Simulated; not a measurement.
# Relaxation around Pt on the Si site in Si₃N₄

Pt on the Si site in Si₃N₄, a crystal with space group P6₃/m: charge state +1, in a supercell of 126 atoms whose total spin moment was set to 3 μB. The atoms were relaxed with PBEsol.

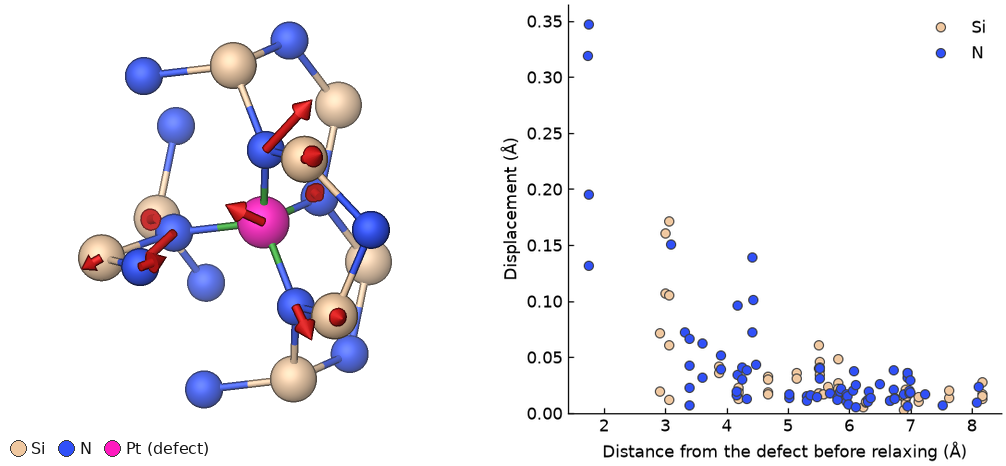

Left: the surroundings of the defect before relaxing, with arrows 4 times as long as the displacements. Right: how far each other atom moves.

The nearest neighbours of the Pt atom are four N. Their distance from it grows from 1.74 to 1.96 Å on average. They don't all do so alike: afterwards they lie between 1.91 and 2.03 Å away. Pt itself leaves the site's centre by 0.21 Å. The largest displacement of another atom is 0.35 Å; beyond 4.4 Å, half the shortest distance between a defect and its periodic image, no atom moves by more than 0.14 Å.

Run time: 16 min on 4 threads of Arm Neoverse V1, shared host (relaxation of atoms, PBEsol, spin-polarised, Si53PtN72, 126 atoms, charge +1, k-mesh 1×1×1, cutoff 420 eV).
